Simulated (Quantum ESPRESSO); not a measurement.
# Band structure of CdTe

CdTe (space group F4̄3m, No. 216); a = 6.480 Å. The plot shows bands computed with PBE in Quantum ESPRESSO (a plane-wave cutoff of 1279 eV). Dots are the computed points. Zero is the top of the valence band.

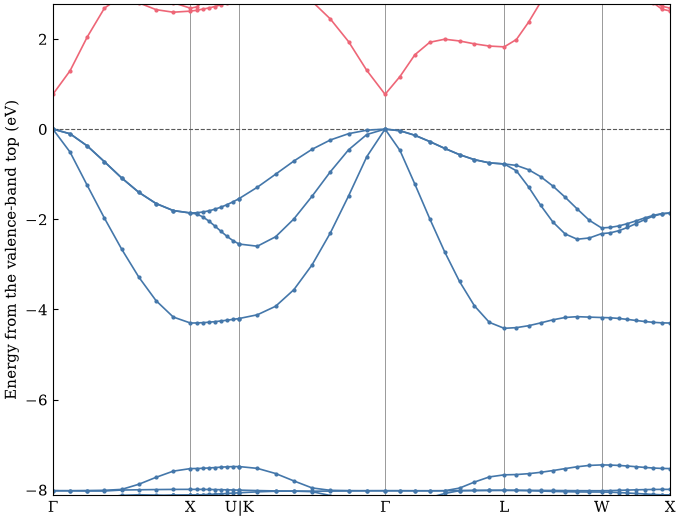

Both band edges lie at Γ on this path. The gap is 0.77 eV and direct on this path, to within 0.01 eV. The top valence bands (3 of them) reach down to −4.4 eV. No spin–orbit coupling is included, which for Te changes the bands noticeably.

Measured cost of this study's runs, whether or not they are used above (Quantum ESPRESSO's pw.x, PBE, CdTe, 2 atoms, cutoff 94 Ry), all on 8 MPI ranks of Arm Neoverse V1, shared host:

| run | k-mesh | wall time |
| --- | --- | --- |
| SCF | 6×6×6 | 11 s |
| bands at fixed density | – | 8.2 s |

Each time is that of one step. Some steps read the files of earlier runs, which need not all be listed here.

[This study's Quantum ESPRESSO runs used version 7.5.]
